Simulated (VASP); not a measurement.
# A VASP study of BaY (PW91): structure first, properties next, part 2 of 7

Wanted: the relaxed cell of BaY and its properties. The cell is invented: other elements were put on sites of a known structure type. It may not be a known or stable phase.

VASP 6.6.1, plane waves and PAW; the level of theory is named at each step.

So far: The starting structure; Rough relaxation of the start cell.

**2. Rough relaxation of the start cell (continued)**

Level of this step: PW91; plane waves and PAW (Ba_sv, Y_sv); invented cell (VASP).

Parts of OUTCAR (step 2):

```text
ion  position               nearest neighbor table
   1  0.500  0.000  0.300-   3 2.84   4 2.84   4 2.84   3 2.84   2 3.92   2 3.92   2 3.92   2 3.92
                             2 4.71   2 4.71   2 4.71   2 4.71
   2  0.000  0.500  0.700-   3 2.84   4 2.84   3 2.84   4 2.84   1 3.92   1 3.92   1 3.92   1 3.92
                             1 4.71   1 4.71   1 4.71   1 4.71
   3  0.000  0.000  0.000-   1 2.84   2 2.84   2 2.84   1 2.84   4 3.15   4 3.15   4 3.15   4 3.15

  LATTYP: Found a simple tetragonal cell.
 ALAT       =     4.4587797100
 C/A-ratio  =     1.3100436891

 Subroutine GETGRP returns: Found 16 space group operations
 (whereof  8 operations were pure point group operations)

The static configuration has the point symmetry D_2d.
 The point group associated with its full space group is D_4h.

 Found     12 irreducible k-points:

   k-points           NKPTS =     12   k-points in BZ     NKDIM =     12   number of bands    NBANDS=     27

   dimension x,y,z NGX =    24 NGY =   24 NGZ =   30
   dimension x,y,z NGXF=    48 NGYF=   48 NGZF=   60

   ENCUT  =  400.0 eV  29.40 Ry    5.42 a.u.   7.27  7.27  9.53*2*pi/ulx,y,z

   NELECT =      42.0000    total number of electrons

 k-points in reciprocal lattice and weights: Automatic mesh
   0.00000000  0.00000000  0.00000000       0.021
   0.25000000  0.00000000  0.00000000       0.083
   0.50000000  0.00000000  0.00000000       0.042
   0.25000000  0.25000000  0.00000000       0.083
   0.50000000  0.25000000  0.00000000       0.083
   0.50000000  0.50000000  0.00000000       0.021
   0.00000000  0.00000000  0.33333333       0.042
   0.25000000  0.00000000  0.33333333       0.167
   0.50000000  0.00000000  0.33333333       0.083
   0.25000000  0.25000000  0.33333333       0.167
   0.50000000  0.25000000  0.33333333       0.167
   0.50000000  0.50000000  0.33333333       0.042

 average (electrostatic) potential at core
       1 -37.7908       2 -37.7908       3 -39.1479       4 -39.1479

 E-fermi :   2.4713

 k-point     1 :       0.0000    0.0000    0.0000
  band No.  band energies     occupation
    ...
     19       1.2401      2.00000
     20       1.4146      2.00000
     21       1.8605      2.00014
     22       1.8605      2.00014
     23       1.9548      2.00159
     24       4.0955     -0.00000
     25       4.1738     -0.00000
     26       4.1738     -0.00000
     27       4.7841     -0.00000

 k-point     2 :       0.2500    0.0000    0.0000
  band No.  band energies     occupation
    ...
     19       1.5904      2.00000
     20       1.6653      2.00000
     21       2.1007      2.02497
     22       2.1369      2.03958
     23       2.2582      2.06128
     24       3.6771     -0.00000
     25       3.9407     -0.00000
     26       3.9740     -0.00000
     27       4.0609     -0.00000

 k-point     3 :       0.5000    0.0000    0.0000
  band No.  band energies     occupation
    ...
     16     -10.7525      2.00000
     17       0.3784      2.00000
     18       0.3785      2.00000
     19       2.1760      2.05739
     20       2.1760      2.05740
     21       2.7774     -0.05253
     22       2.7774     -0.05253
     23       2.9027     -0.00931
     24       2.9027     -0.00931
     25       3.0343     -0.00051
    ...

  Total        0.0289738      0.0289738      0.0685814      0.0000000      0.0000000      0.0000000
  in kB        0.2691147      0.2691147      0.6369974      0.0000000      0.0000000      0.0000000
  external PRESSURE =       0.3917423 kB  Pullay stress =       0.0000000 kB

  energy-cutoff  :      400.00
  volume of cell :      172.50
      direct lattice vectors                 reciprocal lattice vectors
     5.470740941  0.000000000  0.000000000     0.182790597  0.000000000  0.000000000
     0.000000000  5.470740941  0.000000000     0.000000000  0.182790597  0.000000000
     0.000000000 -0.000000000  5.763510245     0.000000000 -0.000000000  0.173505374

 POSITION                                       TOTAL-FORCE (eV/Angst)
 -----------------------------------------------------------------------------------
      2.73537     -0.00000      2.85779         0.000000     -0.000000      0.036653
      0.00000      2.73537      2.90572         0.000000      0.000000     -0.036653
      0.00000      0.00000      0.00000         0.000000     -0.000000      0.000000
      2.73537      2.73537      0.00000        -0.000000      0.000000      0.000000
 -----------------------------------------------------------------------------------
    total drift:                                0.000000     -0.000000     -0.000000

  FREE ENERGIE OF THE ION-ELECTRON SYSTEM (eV)
  ---------------------------------------------------
  free  energy   TOTEN  =       -15.3732606181 eV

  energy  without entropy=      -15.3653762688  energy(sigma->0) =      -15.37063250

 reached required accuracy - stopping structural energy minimisation

 total charge
# of ion       s       p       d       f       tot
--------------------------------------------------
    1        2.074   5.516   0.431   0.000   8.021
    2        2.074   5.516   0.431   0.000   8.021
    3        2.291   6.111   0.834   0.003   9.238
    4        2.291   6.111   0.834   0.003   9.238
--------------------------------------------------
tot          8.729  23.254   2.529   0.005  34.518

[... 3 further parts left out ...]
```

The k-mesh is coarse for a metal. Harder data sets than Ba_sv exist (the GW ones), and pressures, volumes and forces can shift noticeably with them. This relaxation is a rough one on cheap settings, only to bring the start near its minimum. The PAW data sets were made with PBE, which is usual practice but a small mismatch for other functionals. After so large a change of volume the plane waves of the start cell no longer fit, so the final stress carries a basis-set error. The run keeps the 16 symmetry operations of its start, so it cannot find a distortion of lower symmetry.

Relaxation path:

```csv
step,energy less that of the first step (eV),largest force (eV/Å),pressure (GPa),volume (Å³)
1,0.0000,3.6043,17.35,116.13
2,-3.1854,1.2990,0.54,177.08
3,-3.3930,1.1813,-0.19,186.11
4,-3.3928,0.9604,-1.50,205.05
5,-3.4168,1.0880,-0.77,193.69
6,-3.5680,1.0470,-0.61,188.90
7,-3.9810,0.9625,-0.15,174.96
8,-4.3969,0.5823,2.81,148.83
9,-4.5264,0.5244,2.36,151.97
10,-4.7706,0.1769,1.21,161.55
11,-4.6504,0.4321,-1.01,181.38
12,-4.8182,0.0152,0.52,168.19
13,-4.8184,0.0282,0.46,168.68
14,-4.8285,0.0094,0.23,170.78
15,-4.8357,0.0337,-0.19,174.70
16,-4.8358,0.0302,-0.15,174.36
17,-4.8383,0.0331,-0.08,173.69
18,-4.8399,0.0367,0.04,172.50
```

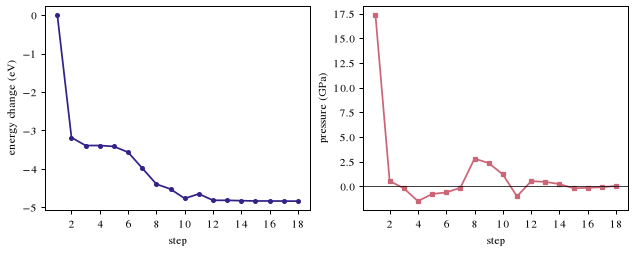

Energy and pressure along the relaxation.

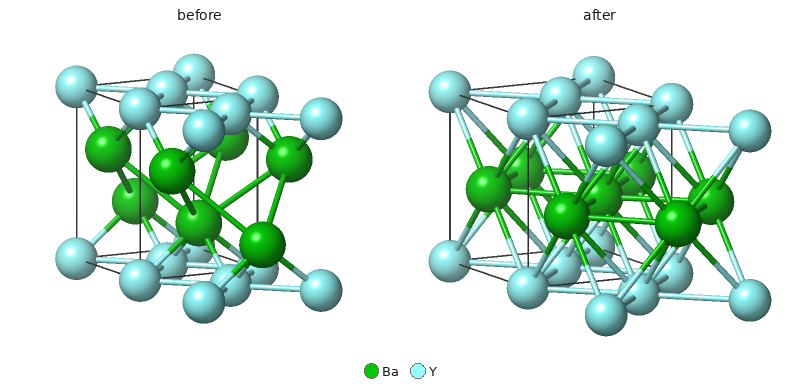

Before and after, at one scale.

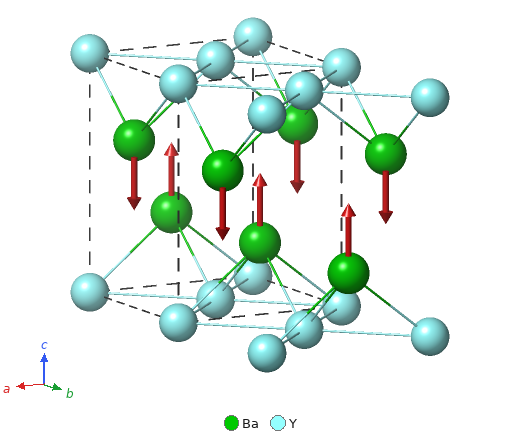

Displacements in the relaxation, exaggerated, measured against the changing cell; the longest in the cell stands for 1.13 Å. 1×2×1 cells are drawn. Some periodic images of atoms are drawn too.

```csv
cell as run,before,after,change
a (Å),4.459,5.471,+22.7 %
b (Å),4.459,5.471,+22.7 %
c (Å),5.841,5.764,-1.3 %
volume (Å³/atom),29.03,43.12,+48.5 %
```

The atoms that moved most (Å, as changes of fractional coordinates times the final cell):

```csv
atom,dx,dy,dz,length
Ba2,0.000,0.000,-1.129,1.129
Ba1,0.000,0.000,1.129,1.129
```

Final coordinates:

```cif
data_structure
_symmetry_space_group_name_H-M 'P 1'
_symmetry_Int_Tables_number 1
_cell_length_a 5.4707
_cell_length_b 5.4707
_cell_length_c 5.7635
_cell_angle_alpha 90.000
_cell_angle_beta 90.000
_cell_angle_gamma 90.000
_cell_volume 172.50
loop_
_atom_site_label
_atom_site_type_symbol
_atom_site_fract_x
_atom_site_fract_y
_atom_site_fract_z
_atom_site_occupancy
Ba1 Ba 0.50000 0.00000 0.49584 1
Ba2 Ba 0.00000 0.50000 0.50416 1
Y3 Y 0.00000 0.00000 0.00000 1
Y4 Y 0.50000 0.50000 0.00000 1
```

This step gave:

```yaml
electrons: 42
bands: 27
irreducible_k_points: 12
symmetry_operations: 16
free_energy_toten: -15.37 eV
energy_at_zero_smearing: -15.37 eV
fermi_energy: 2.471 eV
pressure: 0.03917 GPa
metallic: yes
scf_cycles_over_all_ionic_steps: 625
```

It ends with a largest force of 0.037 eV/Å and a pressure of 0.04 GPa.

**3. Full relaxation (PW91)**

Properties are meant for the cell that this level of theory prefers, so cell and atoms are relaxed first (ISIF = 3) until forces and stress are small; EDIFFG sets the threshold.

INCAR reads:

```
SYSTEM = BaY
PREC = Accurate
ENCUT = 400
EDIFF = 1E-06
NELM = 100
ISMEAR = 1
SIGMA = 0.2
LREAL = .FALSE.
ALGO = Normal
GGA = 91
NBANDS = 27
LORBIT = 11
LWAVE = .FALSE.
LCHARG = .FALSE.
KPAR = 2
IBRION = 2
NSW = 60
ISIF = 3
EDIFFG = -0.01
```

POSCAR reads:

```
BaY
1.0
    5.4707409410      0.0000000000      0.0000000000
    0.0000000000      5.4707409410      0.0000000000
    0.0000000000      0.0000000000      5.7635102450
Ba Y
2 2
Direct
    0.5000000000      0.0000000000      0.4958420314
    0.0000000000      0.5000000000      0.5041579686
    0.0000000000      0.0000000000      0.0000000000
    0.5000000000      0.5000000000      0.0000000000
```

KPOINTS reads:

```
Automatic mesh
0
Gamma
5 5 5
0 0 0
```

Potentials, in the order of the species: Ba_sv and Y_sv (PBE family, release 64).

On the command line:

```bash
> mpirun -np 2 vasp_std
```

What it wrote:

```text
[banner, memory and clock lines left out]
running    2 mpi-ranks, on    1 nodes
 distrk:  each k-point on    1 cores,    2 groups
 distr:  one band on    1 cores,    1 groups

 POSCAR found type information on POSCAR BaY
 POSCAR found :  2 types and       4 ions
 [... a notice as in an earlier step ...]

 LDA part: xc-table for (Slater(with rela. corr.)+CA(PZ))
 , standard interpolation
 POSCAR, INCAR and KPOINTS ok, starting setup
 FFT: planning ... GRIDC
 FFT: planning ... GRID_SOFT
 FFT: planning ... GRID
 WAVECAR not read
 entering main loop
       N       E                     dE             d eps       ncg     rms          rms(c)
DAV:   1     0.237836290668E+03    0.23784E+03   -0.17059E+04   980   0.114E+03
DAV:   2    -0.345482693098E+00   -0.23818E+03   -0.23425E+03  1422   0.267E+02
DAV:   3    -0.164622972861E+02   -0.16117E+02   -0.15631E+02  1437   0.551E+01
DAV:   4    -0.173417784173E+02   -0.87948E+00   -0.87453E+00  1552   0.105E+01
DAV:   5    -0.173573313702E+02   -0.15553E-01   -0.15499E-01  1341   0.144E+00    0.208E+01
DAV:   6    -0.154374353300E+02    0.19199E+01   -0.87975E+00  1218   0.660E+00    0.151E+01
DAV:   7    -0.154351411414E+02    0.22942E-02   -0.12600E+00  1402   0.318E+00    0.744E+00
DAV:   8    -0.154475872696E+02   -0.12446E-01   -0.16900E-01  1329   0.171E+00    0.110E+00
DAV:   9    -0.154466357810E+02    0.95149E-03   -0.29764E-02  1325   0.517E-01    0.344E-01
DAV:  10    -0.154456105927E+02    0.10252E-02   -0.47058E-03  1168   0.276E-01    0.153E-01
DAV:  11    -0.154456308037E+02   -0.20211E-04   -0.77956E-04  1328   0.123E-01    0.457E-02
DAV:  12    -0.154456286218E+02    0.21819E-05   -0.40982E-05  1396   0.291E-02    0.189E-02
DAV:  13    -0.154456299817E+02   -0.13599E-05   -0.23541E-06  1000   0.748E-03    0.121E-02
DAV:  14    -0.154456286866E+02    0.12951E-05   -0.43279E-06   943   0.917E-03    0.211E-03
DAV:  15    -0.154456284367E+02    0.24985E-06   -0.37591E-07   662   0.363E-03
   1 F= -.15445628E+02 E0= -.15446031E+02  d E =-.154456E+02
 curvature:   0.00 expect dE= 0.000E+00 dE for cont linesearch  0.000E+00
 trial: gam= 0.00000 g(F)=  0.145E-03 g(S)=  0.166E-02 ort = 0.000E+00 (trialstep = 0.100E+01)
 search vector abs. value=  0.181E-02
 bond charge predicted
       N       E                     dE             d eps       ncg     rms          rms(c)
DAV:   1    -0.154644778992E+02   -0.18849E-01   -0.42893E-01  1296   0.363E+00    0.786E-01
DAV:   2    -0.154499484100E+02    0.14529E-01   -0.44348E-02  1134   0.110E+00    0.411E-01
DAV:   3    -0.154458237282E+02    0.41247E-02   -0.28875E-02  1298   0.710E-01    0.204E-01
DAV:   4    -0.154462932469E+02   -0.46952E-03   -0.19811E-03  1306   0.179E-01    0.122E-01
DAV:   5    -0.154468049892E+02   -0.51174E-03   -0.10379E-03  1489   0.113E-01    0.466E-02
DAV:   6    -0.154468156744E+02   -0.10685E-04   -0.47233E-05  1228   0.305E-02    0.313E-02
DAV:   7    -0.154468461043E+02   -0.30430E-04   -0.42552E-05  1110   0.352E-02    0.200E-02
DAV:   8    -0.154468445101E+02    0.15942E-05   -0.71446E-06  1055   0.126E-02    0.591E-03
DAV:   9    -0.154468447521E+02   -0.24198E-06   -0.44213E-07   565   0.328E-03
   2 F= -.15446845E+02 E0= -.15447289E+02  d E =-.121632E-02
[... from here on, the cycles between the ionic steps are left out ...]
   3 F= -.15447008E+02 E0= -.15447480E+02  d E =-.137998E-02
   4 F= -.15447010E+02 E0= -.15447480E+02  d E =-.138149E-02
   5 F= -.15446969E+02 E0= -.15447426E+02  d E =-.134100E-02
   6 F= -.15447006E+02 E0= -.15447474E+02  d E =-.137755E-02
   7 F= -.15446998E+02 E0= -.15447460E+02  d E =-.136929E-02
   8 F= -.15447007E+02 E0= -.15447473E+02  d E =-.137825E-02
   9 F= -.15447133E+02 E0= -.15447589E+02  d E =-.126471E-03
  10 F= -.15447438E+02 E0= -.15447860E+02  d E =-.430859E-03
 curvature:  -3.17 expect dE=-0.147E-03 dE for cont linesearch -0.146E-03
 ZBRENT: increasing intervall
 opt :  10.9398  next Energy=   -15.447718 (dE=-0.711E-03)
 bond charge predicted
       N       E                     dE             d eps       ncg     rms          rms(c)
DAV:   1    -0.154472093676E+02    0.22832E-03   -0.44233E-01   995   0.260E+00    0.146E-01
DAV:   2    -0.154477621876E+02   -0.55282E-03   -0.10529E-02  1145   0.415E-01    0.671E-02
DAV:   3    -0.154477331260E+02    0.29062E-04   -0.64198E-04  1431   0.894E-02    0.302E-02
DAV:   4    -0.154477220317E+02    0.11094E-04   -0.70645E-05  1380   0.356E-02    0.170E-02
DAV:   5    -0.154477225549E+02   -0.52315E-06   -0.35057E-06  1044   0.787E-03
  11 F= -.15447723E+02 E0= -.15448078E+02  d E =-.715866E-03
 curvature:  -6.09 expect dE=-0.528E-04 dE for cont linesearch -0.457E-05
 trial: gam= 0.03182 g(F)=  0.105E-05 g(S)=  0.761E-05 ort = 0.969E-05 (trialstep = 0.306E+01)
 search vector abs. value=  0.941E-05
 reached required accuracy - stopping structural energy minimisation
```

It took 4.1 min on 2 MPI ranks of AMD EPYC 7R43, shared host; peak memory 0.42 GiB.

From OUTCAR (step 3):

```text
  LATTYP: Found a simple tetragonal cell.
 ALAT       =     5.4707409410
 C/A-ratio  =     1.0535154757

 Found     18 irreducible k-points:

   k-points           NKPTS =     18   k-points in BZ     NKDIM =     18   number of bands    NBANDS=     27

   dimension x,y,z NGX =    36 NGY =   36 NGZ =   40
   dimension x,y,z NGXF=    72 NGYF=   72 NGZF=   80

   ENCUT  =  400.0 eV  29.40 Ry    5.42 a.u.   8.92  8.92  9.40*2*pi/ulx,y,z

   NELECT =      42.0000    total number of electrons

 E-fermi :   2.5123

 k-point     1 :       0.0000    0.0000    0.0000
  band No.  band energies     occupation
    ...
     19       1.2698      2.00000
     20       1.4321      2.00000
     21       1.8896      2.00010
     22       1.8896      2.00010
     23       1.9777      2.00103
     24       4.1591     -0.00000
     25       4.2238     -0.00000
     26       4.2238     -0.00000
     27       4.7209     -0.00000

 k-point     2 :       0.2000    0.0000    0.0000
  band No.  band energies     occupation
    ...
     19       1.5367      2.00000
     20       1.5562      2.00000
     21       2.0458      2.00474
     22       2.0729      2.00804
     23       2.1783      2.03974
     24       3.8845     -0.00000
     25       4.2081     -0.00000
     26       4.2261     -0.00000
     27       4.3313     -0.00000

  Total       -0.0152939     -0.0152939     -0.0127892      0.0000000      0.0000000     -0.0000000
  in kB       -0.1435429     -0.1435429     -0.1200345      0.0000000      0.0000000     -0.0000000
  external PRESSURE =      -0.1357067 kB  Pullay stress =       0.0000000 kB

  energy-cutoff  :      400.00
  volume of cell :      170.71
      direct lattice vectors                 reciprocal lattice vectors
     5.457213877  0.000000000  0.000000000     0.183243689  0.000000000  0.000000000
     0.000000000  5.457213877 -0.000000000     0.000000000  0.183243689  0.000000000
    -0.000000000  0.000000000  5.731997069    -0.000000000  0.000000000  0.174459266

 POSITION                                       TOTAL-FORCE (eV/Angst)
 -----------------------------------------------------------------------------------
      2.72861      0.00000      2.86365        -0.000000      0.000000      0.003304
     -0.00000      2.72861      2.86835         0.000000     -0.000000     -0.003304
      5.45721      0.00000      0.00000        -0.000000      0.000000      0.000000
      2.72861      2.72861      0.00000         0.000000     -0.000000      0.000000
 -----------------------------------------------------------------------------------
    total drift:                                0.000000      0.000000     -0.000000

  FREE ENERGIE OF THE ION-ELECTRON SYSTEM (eV)
  ---------------------------------------------------
  free  energy   TOTEN  =       -15.4477225549 eV

  energy  without entropy=      -15.4487898644  energy(sigma->0) =      -15.44807832

 total charge
# of ion       s       p       d       f       tot
--------------------------------------------------
    1        2.074   5.510   0.443   0.000   8.028
    2        2.074   5.510   0.443   0.000   8.028
    3        2.293   6.107   0.842   0.003   9.245
    4        2.293   6.107   0.842   0.003   9.245
--------------------------------------------------
tot          8.735  23.235   2.570   0.006  34.546

[... 3 parts as in an earlier step ...]

[... 7 further parts left out ...]
```

CONTCAR:

```
BaY
   1.00000000000000
     5.4572138772599885    0.0000000000000000    0.0000000000000000
     0.0000000000000000    5.4572138772599885   -0.0000000000000000
    -0.0000000000000000    0.0000000000000000    5.7319970691639046
  Ba              Y
     2     2
Direct
     0.5000000000000000    0.0000000000000000    0.4995906170843587
     0.0000000000000000    0.5000000000000000    0.5004093829156413
     1.0000000000000000    0.0000000000000000    0.0000000000000000
     0.5000000000000000    0.5000000000000000    0.0000000000000000
```

The steps of the relaxation:

```csv
step,energy less that of the first step (eV),largest force (eV/Å),pressure (GPa),volume (Å³)
1,0.0000,0.0388,-0.20,172.50
2,-0.0012,0.0355,-0.06,171.17
3,-0.0014,0.0337,0.02,170.42
4,-0.0014,0.0338,0.02,170.46
5,-0.0013,0.0347,-0.03,170.81
6,-0.0014,0.0338,0.02,170.50
7,-0.0014,0.0343,-0.01,170.66
8,-0.0014,0.0341,0.01,170.54
9,-0.0015,0.0309,0.01,170.56
10,-0.0018,0.0217,0.00,170.61
11,-0.0021,0.0033,-0.01,170.71
```

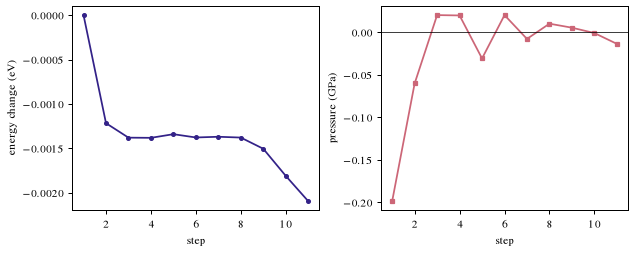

Energy and pressure along the relaxation.

```csv
cell as run,before,after,change
a (Å),5.471,5.457,-0.2 %
b (Å),5.471,5.457,-0.2 %
c (Å),5.764,5.732,-0.5 %
volume (Å³/atom),43.12,42.68,-1.0 %
```

The atoms that moved most (Å, as changes of fractional coordinates times the final cell):

```csv
atom,dx,dy,dz,length
Ba1,0.000,0.000,0.021,0.021
Ba2,0.000,0.000,-0.021,0.021
```

The relaxed structure:

```xyz
4
Lattice="5.4572 0.0000 0.0000 0.0000 5.4572 0.0000 0.0000 0.0000 5.7320" Properties=species:S:1:pos:R:3 pbc="T T T"
Ba    2.7286    0.0000    2.8637
Ba    0.0000    2.7286    2.8683
Y     0.0000    0.0000    0.0000
Y     2.7286    2.7286    0.0000
```

Numbers from this step:

```yaml
irreducible_k_points: 18
free_energy_toten: -15.45 eV
energy_at_zero_smearing: -15.45 eV
fermi_energy: 2.512 eV
pressure: -0.01357 GPa
scf_cycles_over_all_ionic_steps: 74
```

It ends with a largest force of 0.003 eV/Å and a pressure of -0.01 GPa.

(Continued in part 3 of 7.)

[Lines on the potential files, build, host, timing and source positions are cut from VASP's logs without a mark.]

[Logs are printed without paths, hosts, clocks, repeated set-up lines and the standing remarks that a program may print on its own settings, such as how far it seeks lower states.]

[Hosts, paths, dates, database ids (printed as entryN), source tags and the programs' standing remarks are cut or masked in the printed files.]

[A measured line is paired with the nearest computed mode of its activity, which favours agreement.]

[In band tables of VASP the shares of atoms and orbitals are scaled to a sum of 1 inside the atoms' spheres.]
